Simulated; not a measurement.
# The crystal structure of MgO

MgO in the hexagonal space group P6₃mc; a = 3.305 Å and c = 5.013 Å. The picture shows the structure after relaxing cell and atoms with PBEsol.

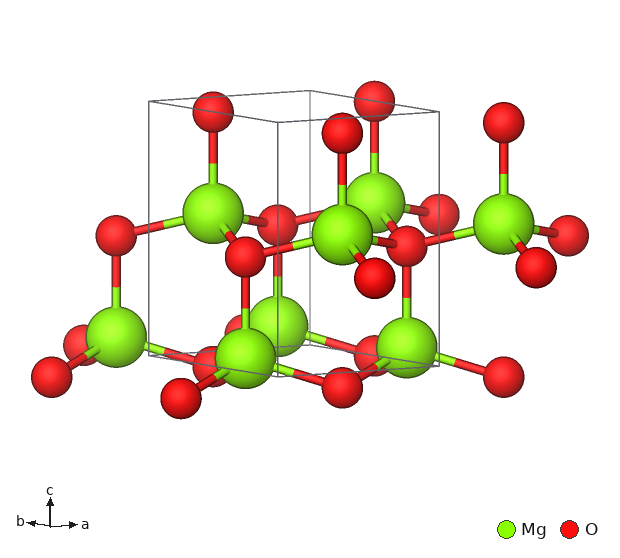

The frame is the conventional cell. Atoms beyond the cell are drawn where they complete the neighbours of those inside.

## Read from the plot

1. How many O atoms surround each Mg, and how are they arranged?
2. And seen from O: to which atoms is it bound?
3. Which formula do these two numbers give?

## Answers

1. Four O, at the corners of a tetrahedron, 1.98–1.99 Å away.
2. To four Mg.
3. Each Mg has 4 bonds to O and each O has 4 to Mg, so there is 4/4 = 1 O for each Mg: MgO.

MgO normally takes another structure (Fm3̄m).

Measured cost: 5.8 s on 4 threads of Arm Neoverse V1, shared host (cell relaxation, PBEsol, MgO, 4 atoms, k-mesh 9×9×6, cutoff 420 eV).
